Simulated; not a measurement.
# MoS₂ seen along its three axes

MoS₂, trigonal, space group P3̄m1 (No. 164), with a = 3.141 Å and c = 6.124 Å. This is the relaxed structure, by PBEsol.

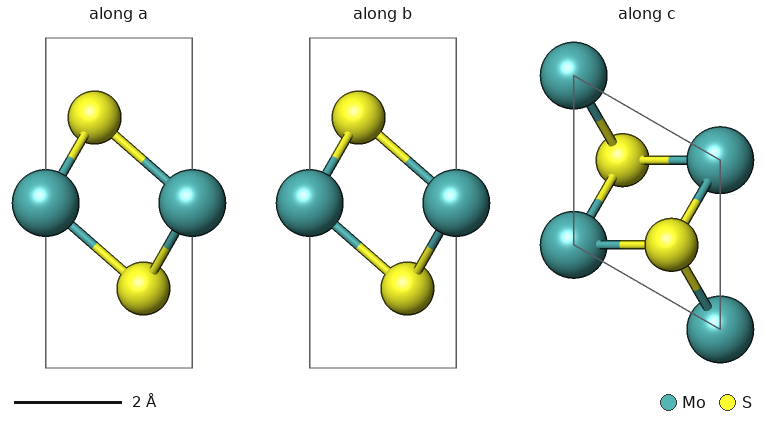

Down c the outline of the cell is a rhombus with angles of 60° and 120°, 3.14 Å on a side. The other two views show the cell's height c = 6.12 Å.

Atoms that lie behind one another merge in such a view: the 6 balls drawn show at 4 places down a, 4 places down b and 6 places down c.

Run time: 11 s on 4 threads of Arm Neoverse N1, shared host (cell relaxation, PBEsol, MoS2, 3 atoms, k-mesh 15×15×8, cutoff 420 eV).
